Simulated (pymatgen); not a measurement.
# NaNO₃ seen with X-rays and with neutrons

NaNO₃, trigonal, space group R32 (No. 155), with a = 5.007 Å and c = 8.581 Å (computed by DFT). The two patterns below are simulations from the same structure, for Cu Kα radiation (1.5418 Å) and neutrons of 1.1545 Å (without magnetic scattering). The axis d doesn’t depend on the wavelength, so lines of the same planes stand at the same place.

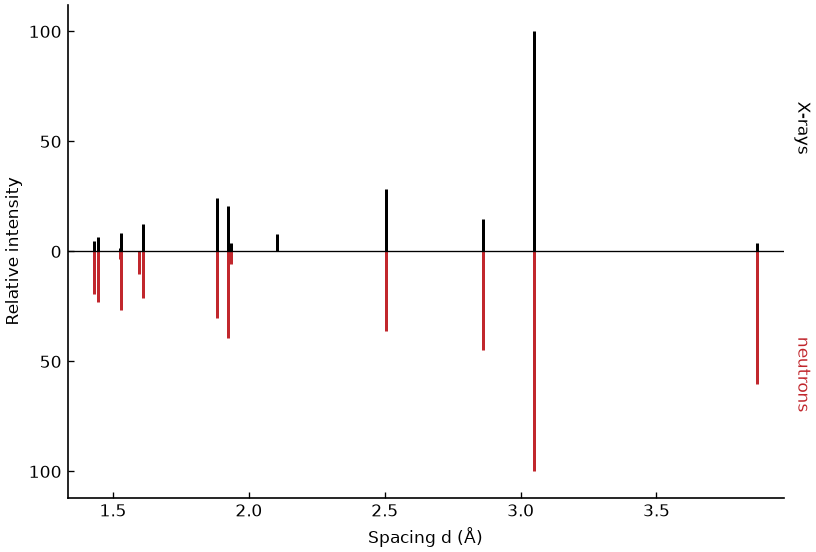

(012), at d = 3.050 Å, is the strongest line with both in the range shown. (101) goes from 4 % with X-rays to 60 % with neutrons. X-rays scatter from electrons, so Na with 11 of them outweighs N with 7, and the atoms' scattering falls off towards small d. Neutrons scatter from nuclei, without such a fall-off, and with scattering lengths that have nothing to do with the number of electrons: 3.6 fm for Na, 5.8 fm for O and 9.4 fm for N. The X-ray pattern was computed with B factors of 0.4 to 0.5 Å², the neutron pattern with B factors of 0.3 to 0.5 Å². Both patterns are scaled to their strongest line in the range shown; lines under about 0.5 % are missing. The structure is taken as given: this run doesn't tell whether it is the form that the compound takes at room conditions.

Measured cost of the runs behind these results (pymatgen, NaNO3), all on 1 thread of Arm Neoverse V1, shared host:

| run | wall time |
| --- | --- |
| X-ray powder pattern | 1.5 s |
| neutron powder pattern | 1.5 s |
